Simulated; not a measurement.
# KZnF3 (Pm-3m): Sb_Zn-S_F, q = +1

Wanted: the geometry of Sb_Zn-S_F at charge +1 in KZnF3 (Pm-3m), and the states that it brings. We take a cell of 40 host atoms with 1 Zn and 1 F taken out and 1 Sb and 1 S put in.

Calculated with an electronic-structure code; plane-wave PAW DFT, PBEsol; relaxation and single points of a defect supercell at fixed charge in a uniform background.

## (1) The starting structure

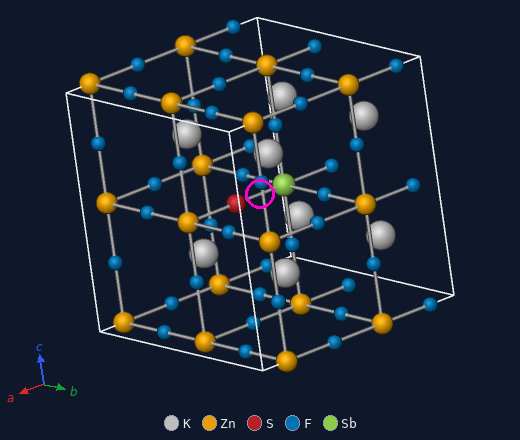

Start, viewed from a free direction; potassium light grey, zinc orange, sulfur red, fluorine blue, antimony green. A ring marks the centre wherever it is empty. Some periodic images of atoms are drawn too.

The cell holds 40 atoms: 8 K, 7 Zn, 1 S, 23 F and 1 Sb. Its edges and angles: a = 8.104 Å, b = 8.104 Å, c = 8.104 Å, α = 90.0°, β = 90.0°, γ = 90.0°. It derives from KZnF3 (space group Pm-3m). Nearest the centre at fractional (0.875, 0.250, 0.250): S3 at 1.01 Å, Sb22 at 1.01 Å, F24 at 2.27 Å, F30 at 2.27 Å, F25 at 2.27 Å, F34 at 2.27 Å, Zn2 at 3.04 Å, K1 at 3.04 Å. The cell carries charge +1.

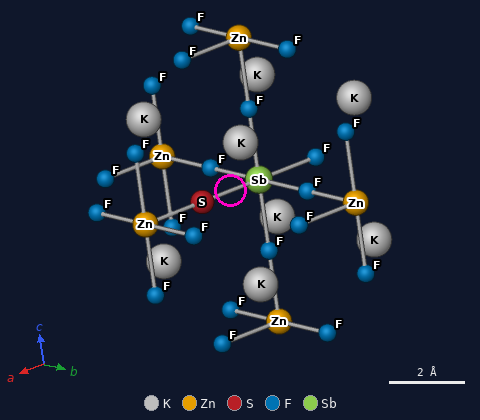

The atoms within 5 Å of the centre. A ring marks the centre wherever it is empty.

Known beforehand: the electronic dielectric constant, 2.43, and the static one, 9.94, computed on the host (DFPT, PBEsol).

The cell's shortest repeat is 8.1 Å.

The run is spin-polarised, with the moment locked to 1 μB.

## (2) Relaxation, PBEsol

Each atom starts 0.05 Å or so off its site in a random direction: a symmetric start keeps its symmetry, and would miss off-centre moves and Jahn–Teller distortions. Forces are taken at one point at (¼, ¼, ¼). The cell holds 1 electron fewer than the neutral one, with a uniform background that keeps it neutral on the whole. The electron count is odd, so at least one spin is unpaired; this run locks the moment at 1 μB.

The input, qp1_M1.relax/input.yaml:

```yaml
crystal:
  lattice:
    - [8.10382899, 0.0, 0.0]
    - [0.0, 8.10382899, 0.0]
    - [0.0, 0.0, 8.10382899]
  atoms:
    - { symbol: K, position: [0.0, 0.0, 0.0] }
    - { symbol: Zn, position: [0.25, 0.25, 0.25] }
    - { symbol: S, position: [0.0, 0.25, 0.25] }
    - { symbol: F, position: [0.25, 0.0, 0.25] }
    - { symbol: F, position: [0.25, 0.25, 0.0] }
    - { symbol: K, position: [0.0, 0.0, 0.5] }
    - { symbol: Zn, position: [0.25, 0.25, 0.75] }
    - { symbol: F, position: [0.0, 0.25, 0.75] }
    - { symbol: F, position: [0.25, 0.0, 0.75] }
    - { symbol: F, position: [0.25, 0.25, 0.5] }
    - { symbol: K, position: [0.0, 0.5, 0.0] }
    - { symbol: Zn, position: [0.25, 0.75, 0.25] }
    - { symbol: F, position: [0.0, 0.75, 0.25] }
    - { symbol: F, position: [0.25, 0.5, 0.25] }
    - { symbol: F, position: [0.25, 0.75, 0.0] }
    - { symbol: K, position: [0.0, 0.5, 0.5] }
    - { symbol: Zn, position: [0.25, 0.75, 0.75] }
    - { symbol: F, position: [0.0, 0.75, 0.75] }
    - { symbol: F, position: [0.25, 0.5, 0.75] }
    - { symbol: F, position: [0.25, 0.75, 0.5] }
    - { symbol: K, position: [0.5, 0.0, 0.0] }
    - { symbol: Sb, position: [0.75, 0.25, 0.25] }
    - { symbol: F, position: [0.5, 0.25, 0.25] }
    - { symbol: F, position: [0.75, 0.0, 0.25] }
    - { symbol: F, position: [0.75, 0.25, 0.0] }
    - { symbol: K, position: [0.5, 0.0, 0.5] }
    - { symbol: Zn, position: [0.75, 0.25, 0.75] }
    - { symbol: F, position: [0.5, 0.25, 0.75] }
    - { symbol: F, position: [0.75, 0.0, 0.75] }
    - { symbol: F, position: [0.75, 0.25, 0.5] }
    - { symbol: K, position: [0.5, 0.5, 0.0] }
    - { symbol: Zn, position: [0.75, 0.75, 0.25] }
    - { symbol: F, position: [0.5, 0.75, 0.25] }
    - { symbol: F, position: [0.75, 0.5, 0.25] }
    - { symbol: F, position: [0.75, 0.75, 0.0] }
    - { symbol: K, position: [0.5, 0.5, 0.5] }
    - { symbol: Zn, position: [0.75, 0.75, 0.75] }
    - { symbol: F, position: [0.5, 0.75, 0.75] }
    - { symbol: F, position: [0.75, 0.5, 0.75] }
    - { symbol: F, position: [0.75, 0.75, 0.5] }
  host:
    repeats: [2, 2, 2]
    atoms:
      - { symbol: K, position: [0.0, 0.0, 0.0] }
      - { symbol: Zn, position: [0.5, 0.5, 0.5] }
      - { symbol: F, position: [0.0, 0.5, 0.5] }
      - { symbol: F, position: [0.5, 0.0, 0.5] }
      - { symbol: F, position: [0.5, 0.5, 0.0] }
total_charge: 1
basis:
  ecutwfc: 420
  xc_grid: 2
hamiltonian:
  xc: pbesol
kpoints:
  mp_grid: { grid: [1, 1, 1], shift: [0.25, 0.25, 0.25] }
magnetization:
  spin_polarized: true
  initial_magnetization: 1
  spin_locking: { lock_magnetization: hard }
scf:
  occupations: { method: fixed }
  max_iter: 80
output:
  forces: true
  charged_corrections:
    epsilon: 2.43
    static_epsilon: 9.94
    defect_position: [0.875, 0.25, 0.25]
relax:
  f_tol: 0.02
  max_steps: 80
  random_displacement: { amplitude: 0.05, seed: 2013 }
checkpoint:
  write: "../qp1_M1.relax.run"
  compress: false
  write_wavefunctions: true
  write_every: 100000
```

On the command line:

```bash
$ dft run input.yaml --threads 2 --pin off --max-ram 3768MiB --backend cpu --events-out ev --progress --plain --runs-dir out
```

Numbers of over 12 decimals in the logs are rounded to 6 here.

The program printed:

```text
[... repeated set-up lines and file paths are left out, and long positions are rounded to six places ...]
Engine: dft, aarch64-unknown-linux-gnu
Pseudopotentials: kind: paw
Pseudopotential: K, paw, valence charge 9, recommended cutoff 420 eV (normal), K.paw
Pseudopotential: Zn, paw, valence charge 12, recommended cutoff 420 eV (normal), Zn.paw
Pseudopotential: S, paw, valence charge 6, recommended cutoff 420 eV (normal), S.paw
Pseudopotential: F, paw, valence charge 7, recommended cutoff 420 eV (normal), F.paw
Pseudopotential: Sb, paw, valence charge 15, recommended cutoff 420 eV (normal), Sb.paw
Functional definition: PBEsol
  exchange = pbesol_x
  correlation = pbesol_c
Crystal: 40 atoms, lattice volume = 532.195 Å³
Basis set: ecut = 420 eV, 10395 PW (Γ), exchange–correlation on 120×120×120 points (8 copies of the dense FFT grid, shifted against one another)
Bands: 209, of which v1, the nominal top of the filled ones, is band 169 counted from 1 (168 counted from 0)
Symmetry: 1 space group operations
k-points: 1
Non-local potential: K, projectors of the file, l = 0: 3, l = 1: 2, l = 2: 2
Non-local potential: Zn, projectors of the file, l = 0: 2, l = 1: 2, l = 2: 3, l = 3: 1
Non-local potential: S, projectors of the file, l = 0: 2, l = 1: 2, l = 2: 2
Non-local potential: F, projectors of the file, l = 0: 2, l = 1: 2, l = 2: 1
Non-local potential: Sb, projectors of the file, l = 0: 2, l = 1: 2, l = 2: 2, l = 3: 2
PAW form: soft (Blöchl's): semilocal exchange-correlation on the pseudo side does not see the compensation charge
PAW frozen core: K, regenerated for the run's functional, and the local potential with it (the file was generated under x = pbe(κ = 0.804, μ = 0.219515), c = pbe(β = 0.066725))
PAW frozen core: Zn, regenerated for the run's functional, and the local potential with it (the file was generated under x = pbe(κ = 0.804, μ = 0.219515), c = pbe(β = 0.066725))
PAW frozen core: S, regenerated for the run's functional, and the local potential with it (the file was generated under x = pbe(κ = 0.804, μ = 0.219515), c = pbe(β = 0.066725))
PAW frozen core: F, regenerated for the run's functional, and the local potential with it (the file was generated under x = pbe(κ = 0.804, μ = 0.219515), c = pbe(β = 0.066725))
PAW frozen core: Sb, regenerated for the run's functional, and the local potential with it (the file was generated under x = pbe(κ = 0.804, μ = 0.219515), c = pbe(β = 0.066725))
PAW one-centre angular grid: K, 110 points (default); XC on 64 Gauss nodes
PAW one-centre angular grid: Zn, 590 points (default); XC on 64 Gauss nodes
PAW one-centre angular grid: S, 110 points (default); XC on 64 Gauss nodes
PAW one-centre angular grid: F, 110 points (default); XC on 64 Gauss nodes
PAW one-centre angular grid: Sb, 590 points (default); XC on 64 Gauss nodes
Initial density: superposition of atomic densities (chi_scale 0.1, normalization cell, long waves kept (reshape's long-wave potential 0.25 eV rms))
Starting moments: Σ|m| = 1 μB on 40 of 40 sites
Initial wavefunctions: pseudopotential atomic-orbital guess
Functional: x = pbesol(κ = 0.804, μ = 0.123457), c = pbesol(β = 0.046)
SCF iter   1: F=—  HF=-60886.975882 eV  |F-HF|=—  |Δ(HF+E_count)|=         —  Δρ=9.60e-2 (↑9.37e-2 ↓9.60e-2)  dr2=1.58e2  dr2_m=9.09e-2  M=1.000 μB ∫|m|=1.049 μB  β_m=0.30  ethr=3.10e-3  ⟨swp⟩=6.0  Hψ=1538  notcnv=0  defer=72
preconditioner: auto → Resta (q_TF=auto, 2.528 Å⁻¹)  ε∞=4.3  [insulator: Δε(μ)=1.709 eV  Ē_g=15.610 eV  n_scr=146 (ndim 8)  ℏωp=28.4 eV  f_vac=0.006  ε∞_Penn≈4.3]
spin=Collinear: Resta preconditioning applied to the charge; magnetization (m = ρ↑ − ρ↓) channel mixes plain (no charge-response kernel on spin).
SCF iter   2: F=—  HF=-60847.458723 eV  |F-HF|=—  |Δ(HF+E_count)|=    3.95e1  Δρ=3.94e-2 (↑3.73e-2 ↓3.94e-2)  dr2=3.34e1  dr2_m=7.51e-2  M=1.000 μB ∫|m|=1.055 μB  β_m=0.39  ethr=3.10e-3  ⟨swp⟩=4.0  Hψ=805  notcnv=0  defer=75
SCF iter   3: F=—  HF=-60836.427389 eV  |F-HF|=—  |Δ(HF+E_count)|=    1.10e1  Δρ=1.53e-2 (↑1.46e-2 ↓1.53e-2)  dr2=6.30e0  dr2_m=2.77e-2  M=1.000 μB ∫|m|=1.057 μB  β_m=0.59  ethr=3.10e-3  ⟨swp⟩=3.5  Hψ=806  notcnv=0  defer=76
SCF iter   4: F=—  HF=-60833.518874 eV  |F-HF|=—  |Δ(HF+E_count)|=    2.91e0  Δρ=4.45e-3 (↑4.29e-3 ↓4.45e-3)  dr2=3.82e-1  dr2_m=1.98e-3  M=1.000 μB ∫|m|=1.062 μB  β_m=0.80  ethr=1.87e-3  ⟨swp⟩=2.5  Hψ=806  notcnv=0  defer=77
SCF iter   5: F=—  HF=-60833.556894 eV  |F-HF|=—  |Δ(HF+E_count)|=   3.80e-2  Δρ=3.09e-3 (↑3.01e-3 ↓3.09e-3)  dr2=1.38e-1  dr2_m=7.94e-5  M=1.000 μB ∫|m|=1.063 μB  β_m=0.64  ethr=1.13e-4  ⟨swp⟩=3.0  Hψ=665  notcnv=0  defer=77
SCF iter   6: F=—  HF=-60833.499365 eV  |F-HF|=—  |Δ(HF+E_count)|=   5.75e-2  Δρ=5.52e-4 (↑5.52e-4 ↓5.39e-4)  dr2=1.14e-2  dr2_m=1.32e-5  M=1.000 μB ∫|m|=1.063 μB  β_m=0.77  ethr=4.09e-5  ⟨swp⟩=2.5  Hψ=762  notcnv=0  defer=77
SCF iter   7: F=—  HF=-60833.498518 eV  |F-HF|=—  |Δ(HF+E_count)|=   8.47e-4  Δρ=3.79e-4 (↑3.32e-4 ↓3.79e-4)  dr2=1.49e-3  dr2_m=8.11e-6  M=1.000 μB ∫|m|=1.063 μB  β_m=0.75  ethr=3.37e-6  ⟨swp⟩=3.0  Hψ=683  notcnv=0  defer=77
SCF iter   8: F=—  HF=-60833.499769 eV  |F-HF|=—  |Δ(HF+E_count)|=   1.25e-3  Δρ=1.87e-4 (↑1.79e-4 ↓1.87e-4)  dr2=4.39e-4  dr2_m=1.54e-6  M=1.000 μB ∫|m|=1.063 μB  β_m=0.70  ethr=4.42e-7  ⟨swp⟩=2.0  Hψ=621  notcnv=0  defer=77
SCF iter   9: F=—  HF=-60833.499701 eV  |F-HF|=—  |Δ(HF+E_count)|=   6.82e-5  Δρ=6.96e-5 (↑6.88e-5 ↓6.96e-5)  dr2=6.60e-5  dr2_m=2.51e-7  M=1.000 μB ∫|m|=1.063 μB  β_m=0.75  ethr=1.30e-7  ⟨swp⟩=2.0  Hψ=618  notcnv=0  defer=77
SCF iter  10: F=—  HF=-60833.499722 eV  |F-HF|=—  |Δ(HF+E_count)|=   2.12e-5  Δρ=3.01e-5 (↑2.88e-5 ↓3.01e-5)  dr2=1.32e-5  dr2_m=1.45e-8  M=1.000 μB ∫|m|=1.063 μB  β_m=0.66  ethr=1.96e-8  ⟨swp⟩=2.0  Hψ=651  notcnv=0  defer=77
SCF iter  11: F=-60833.499720 eV  HF=-60833.499721 eV  |F-HF|=1.07e-6  |Δ(HF+E_count)|=   7.52e-7  Δρ=1.28e-5 (↑1.24e-5 ↓1.28e-5)  dr2=2.18e-6  dr2_m=4.91e-9  M=1.000 μB ∫|m|=1.063 μB  ethr=2.97e-9  ⟨swp⟩=4.0  Hψ=1182  notcnv=0
SCF 1 converged in 11 iterations: F = -60833.499720 eV  dr2 = 2.18e-6
  greatest PAW one-centre occupation: 0.999 electrons in one spin orbital (limit 2), on the Sb atom at site 21 (counted from 0), in its partial waves of l = 2
relax step   1: F+E_penalty+E_count = -60833.49971994 eV  Δ(F+E_penalty+E_count) = +0.000e0 eV  max|allowed force component| = 2.355e0 eV/Å  Δτ_max = 0.0000 Å  (11 SCF iters, dr2 threshold 1.00e-5 eV, accepted)
[... the SCF cycles and remarks between the steps are left out from here to the last step ...]
[...]
NSCF: frozen V_eff on 1 k-points
the band table was solved once a step of the walk had ended and its energy, with any forces and stress, was formed, with the checks that follow a solve (1795 applications of the Hamiltonian). They found nothing against the state; [...]
SCF converged after 8 iterations
Stability checked in part: among states of this total moment the steps that led to this state did not find it unstable. No probe was made; neither looks for a lower state of another moment (fixed_total_moment; see scf.lower_state_search)
Magnetization: 1.0000 μB (169.0000 up, 168.0000 down)
Absolute magnetization: 1.0541 μB (∫|ρ↑−ρ↓|, with the PAW one-centre terms)
Spin contamination: 0.0009 ħ² per cell (⟨S²⟩ above its minimum at these occupations)
Per-site moments (μB) at R_I (Å): [(0.000605714, 1.037244), (0.018720, 0.801217), (0.144592, 0.902429), [... 37 left out ...]
Free energy (F): -60835.634631 eV
Harris-Foulkes:  -60835.634631 eV  (|F-HF|=2.52e-9)
Internal energy: -60835.634631 eV  (E = F + TS)
E sigma→0 (E₀):  -60835.634631 eV
Fermi energy:    6.384320 (↑ 6.384320, ↓ 5.103387) eV
--- Per-component energies (eV) ---
  E_band       = -1273.666128
  E_kinetic    = 8014.925933
  E_local      = -31620.818023  (includes V_loc(G=0)·N_el)
  E_nonlocal   = 6575.667791
  E_hartree    = 12530.723224
  E_xc         = -4050.019472
  E_vxc        = -4182.739773  (∫ρ·V_xc dr)
  E_paw        = -28228.639624  (= ΣΔE_a)
  E_vpaw       = -5122.190752  (= ΣTr[D̂ρ^β])
  E_aug_tail   = 0.044010  (compensation charges beyond the density's cutoff)
  E_ewald      = -24065.333022
  E_core_change = 7.814553  (= ΣΔE_core)
  E_smearing   = -0.000000  (= −TS)
  E_closure    = -0.000000  (closes the sum)
  E_deformation_potential = 14.264329  (in the stress; not in F)
  Σ components = -60835.634631   (vs F -60835.634631, Δ=0.00e0)
--- Forces (eV/Å), atoms counted from 1 ---
  atom   1  K      0.00460772     0.00891407     0.01160665
  atom   2  Zn    -0.00579161    -0.00847220     0.00851314
  atom   3  S     -0.00227849     0.00054226     0.00581758
  atom   4  F      0.00390162     0.00580018    -0.00035600
  atom   5  F      0.00286313    -0.00186357    -0.00919570
  atom   6  K      0.00454155     0.00325546    -0.00524290
  atom   7  Zn     0.00207451     0.00143120    -0.00146652
  atom   8  F     -0.00139151    -0.00165074     0.00069254
  atom   9  F      0.00201487    -0.00175124     0.00020231
  atom  10  F     -0.00161667    -0.00048943     0.00249012
  atom  11  K      0.00503723    -0.00011984     0.00025581
  atom  12  Zn    -0.00348263    -0.00367011    -0.00291641
  atom  13  F      0.00272290     0.00027186     0.00086544
  atom  14  F      0.00080751     0.00311032     0.00315752
  atom  15  F     -0.00040616    -0.00179220    -0.00112141
  atom  16  K     -0.00107509    -0.00375252    -0.00636515
  atom  17  Zn     0.00471327    -0.00413919     0.00386837
  atom  18  F     -0.00160670    -0.00322692    -0.00389121
  atom  19  F      0.00145523     0.00437448    -0.00030962
  atom  20  F      0.00024965     0.00025717     0.00318377
  atom  21  K     -0.00780733     0.00288500     0.00665522
  atom  22  Sb     0.00509695    -0.00653806     0.00313704
  atom  23  F      0.00429631     0.00165945    -0.00555389
  atom  24  F     -0.00251112    -0.00601205    -0.00190523
  atom  25  F     -0.00220903     0.00040508    -0.00371921
  atom  26  K     -0.00483123     0.00112957    -0.00804486
  atom  27  Zn    -0.00125635    -0.00045105    -0.00391596
  atom  28  F      0.00047375     0.00005393     0.00355896
  atom  29  F      0.00083580     0.00066756    -0.00432218
  atom  30  F      0.00128871     0.00179440     0.00459029
  atom  31  K     -0.00797893     0.00182141    -0.00158819
  atom  32  Zn     0.00257873     0.00574795    -0.00159322
  atom  33  F     -0.00504186     0.00239316    -0.00307110
  atom  34  F      0.00583996     0.00182070     0.00056188
  atom  35  F     -0.00277200    -0.00127488    -0.00849537
  atom  36  K     -0.00016098     0.00093387    -0.00041266
  atom  37  Zn    -0.00626461    -0.00102204     0.00471031
  atom  38  F      0.00185823    -0.00155394     0.00128432
  atom  39  F      0.00058468     0.00106394     0.00142701
  atom  40  F      0.00064318    -0.00246439     0.00690181
  max |Σ_I F_I| component: 8.86e-5 eV/Å
--- Charged-cell corrections in eV (Makov–Payne, q = +1.000 e, ε = 9.940) ---
  F (periodic)     = -60835.634631  (uncorrected; the corrections below are reported, never added to it)
  E_corr1          = +0.253600  (monopole, q²α_M/2εL)
  F Makov-Payne    = -60835.381030  (F + E_corr1; no measured alignment; for a localised charge, not one spread in a band: unchecked)
  no potential alignment in this run, which stands beside a crystal: run the host's input off dft write-host-input, and read the two finished runs by dft place-levels (neither reads a slab, a wire or a sheet, whose cell leaves a vacuum)
--- Band table (eV) ---
  k-point 0 ↑: bands = ["-23.7099", "-23.6270", "-23.5491", "-23.4871", [... 201 left out ...] "15.6522", "15.7395", "15.8067", "15.8768"]
  k-point 0 ↓: bands = ["-23.6186", "-23.5285", "-23.4452", "-23.3826", [... 201 left out ...] "15.6658", "15.7507", "15.8191", "15.8909"]
--- Relaxed structure (18 steps of the walk, 17 accepted, 0 SCFs on fresh bases) ---
  F+E_penalty+E_count = -60835.63463089 eV   max|allowed force component| = 1.161e-2 eV/Å
  atoms:
    - { symbol: K, position: [0.001074, -0.047825, -0.039798] }
    - { symbol: Zn, position: [0.262371, 0.253460, 0.264756] }
    - { symbol: S, position: [0.012797, 0.224502, 0.166001] }
    - { symbol: F, position: [0.289094, -0.002608, 0.259854] }
    - { symbol: F, position: [0.307943, 0.252691, 0.001661] }
    - { symbol: K, position: [0.017358, -0.008898, 0.506175] }
    - { symbol: Zn, position: [0.253996, 0.249877, 0.760419] }
    - { symbol: F, position: [-0.002942, 0.249883, 0.775418] }
    - { symbol: F, position: [0.249207, -0.002388, 0.751490] }
    - { symbol: F, position: [0.226018, 0.250715, 0.512863] }
    - { symbol: K, position: [0.009035, 0.528518, -0.022618] }
    - { symbol: Zn, position: [0.254668, 0.754213, 0.249817] }
    - { symbol: F, position: [-0.001809, 0.765255, 0.247010] }
    - { symbol: F, position: [0.253814, 0.507284, 0.255239] }
    - { symbol: F, position: [0.248401, 0.750720, -0.003528] }
    - { symbol: K, position: [0.014125, 0.505622, 0.505617] }
    - { symbol: Zn, position: [0.252077, 0.748872, 0.745829] }
    - { symbol: F, position: [-0.000120, 0.742199, 0.731756] }
    - { symbol: F, position: [0.250836, 0.501367, 0.752935] }
    - { symbol: F, position: [0.252536, 0.751160, 0.500348] }
    - { symbol: K, position: [0.487806, -0.016260, -0.012214] }
    - { symbol: Sb, position: [0.745394, 0.250213, 0.251639] }
    - { symbol: F, position: [0.495151, 0.269062, 0.319687] }
    - { symbol: F, position: [0.698475, -0.002044, 0.244045] }
    - { symbol: F, position: [0.676531, 0.261236, 0.001059] }
    - { symbol: K, position: [0.492906, -0.009271, 0.516674] }
    - { symbol: Zn, position: [0.749620, 0.249281, 0.757411] }
    - { symbol: F, position: [0.505190, 0.250088, 0.716192] }
    - { symbol: F, position: [0.748458, -0.000940, 0.762783] }
    - { symbol: F, position: [0.785294, 0.231220, 0.505442] }
    - { symbol: K, position: [0.486919, 0.520022, -0.008121] }
    - { symbol: Zn, position: [0.750230, 0.753764, 0.249597] }
    - { symbol: F, position: [0.504877, 0.731983, 0.244192] }
    - { symbol: F, position: [0.752112, 0.506919, 0.279624] }
    - { symbol: F, position: [0.753917, 0.738890, -0.001408] }
    - { symbol: K, position: [0.491159, 0.519315, 0.515721] }
    - { symbol: Zn, position: [0.748770, 0.747941, 0.744392] }
    - { symbol: F, position: [0.500916, 0.749960, 0.750821] }
    - { symbol: F, position: [0.751505, 0.498258, 0.741540] }
    - { symbol: F, position: [0.748708, 0.767106, 0.497875] }
```

It took 6 min on 2 threads of Arm Neoverse V1, shared host; peak memory 1.5 GiB.

(Part 1 of 2 ends here.)

[Logs are printed without paths, hosts, clocks, repeated set-up lines and the standing remarks that a program may print on its own settings, such as how far it seeks lower states.]

[Hosts, paths, dates, database ids (printed as entryN), source tags and the programs' standing remarks are cut or masked in the printed files.]

[A defect's name tells the site on which it was built; relaxed atoms can leave that site.]

[For some hosts the program warned that the k-mesh of the response run may be too coarse for force constants and the static dielectric constant; such warnings are not shown here.]
